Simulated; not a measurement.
Consider MgV₃O₆.

```yaml
crystal:
  lattice:
    - [5.09448, 0.00000, 0.00000]
    - [-1.97294, 4.70603, 0.00000]
    - [-1.36320, -1.98060, 4.79890]
  atoms:
    - { symbol: Mg, position: [0.33089, 0.61012, 0.04424] }
    - { symbol: V, position: [0.98748, 0.00379, 0.00525] }
    - { symbol: V, position: [0.17371, 0.82616, 0.50416] }
    - { symbol: V, position: [0.80873, 0.18749, 0.51443] }
    - { symbol: O, position: [0.18568, 0.19855, 0.76403] }
    - { symbol: O, position: [0.96389, 0.59831, 0.73303] }
    - { symbol: O, position: [0.61765, 0.96396, 0.71733] }
    - { symbol: O, position: [0.06558, 0.40470, 0.26608] }
    - { symbol: O, position: [0.37537, 0.02305, 0.26251] }
    - { symbol: O, position: [0.78728, 0.82512, 0.25144] }
```

Space group P1; a structure from a database of computed crystals, not necessarily the ambient phase; not relaxed (largest force 0.6 eV/Å); computed pressure about −7 GPa in this cell; spin-polarised.

Level of theory: DFT PBE, scalar-relativistic, plane waves, PAW.

**What can the converged valence pseudo-density, electron localisation function and spin density tell about the bonding?**

V–O (1.93 Å): the density is about 0.75 e/Å³ at the midpoint; the ELF peaks at about 0.80 in the valence shell of O, 0.6 Å from its nucleus, and is about 0.25 at the midpoint (no localised pair shows between them).
The spin density sits on V: +1.4 μB (×2) and +1.1 μB in one cell of 10 atoms, with smaller moments on O (up to −0.06 μB): parallel moments (a ferromagnetic arrangement) in this solution. The cell of the calculation (10 atoms) carries 5.0 μB of net spin moment.

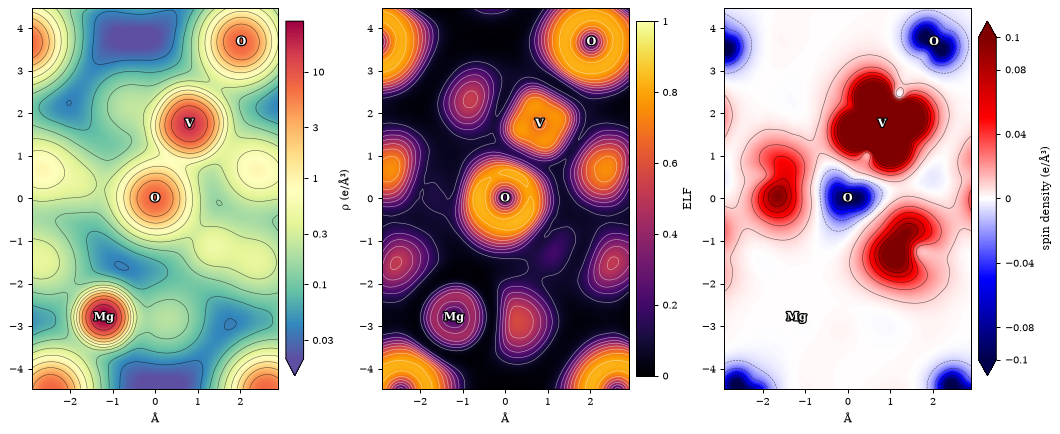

Computed valence pseudo-density, electron localisation function and spin density on the (011) plane of the conventional cell, in this order. Atoms just off the plane (V, 0.9 Å away and O, 0.8 Å away) can leave unmarked features too.

Timing: the PBE single point behind this (10 atoms in its input) took 7.7 min of wall time on 2 threads of Arm Neoverse V1, with a peak memory of 2.1 GiB. Command: `dft run input.yaml --threads 2 --pin off --max-ram 5120MiB --backend cpu --events-out ev --progress --plain --runs-dir out`. The host was shared, so the time is rough. The program was a development build.
